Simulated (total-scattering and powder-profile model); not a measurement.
# When intensities mislead: texture in CaSi₂

CaSi₂, hexagonal, space group P6/mmm (No. 191), with a = 4.103 Å and c = 4.211 Å (computed by DFT). The lines were simulated for Cu Kα₁ radiation, once for crystallites that point in all directions alike and once for a sample with a preferred orientation. Lines that stand closer than their width are drawn as one, and each pattern is scaled to its own strongest.

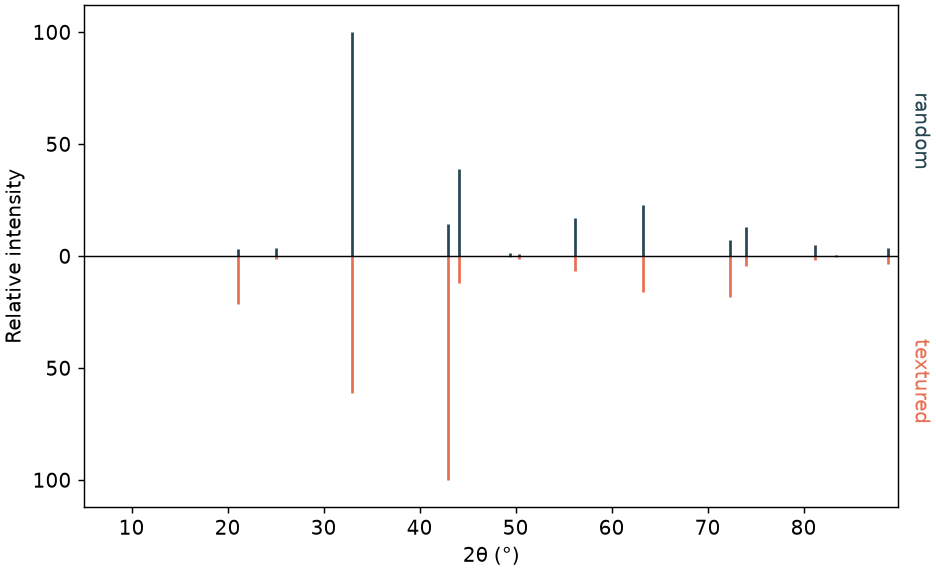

The clearest sign is the peak at 42.9°, (002): 14 % of the strongest in the random powder, 100 % in the textured one. The texture follows the March–Dollase function with parameter 0.5, under 1: crystallites lie mostly with (001) planes parallel to the sample's surface, as plates do, and reflections of planes near to them gain. Positions don't change, so such a pattern still fits the lattice but not the intensities that the structure alone would give. Whether CaSi₂ takes this structure at room conditions isn't tested here.
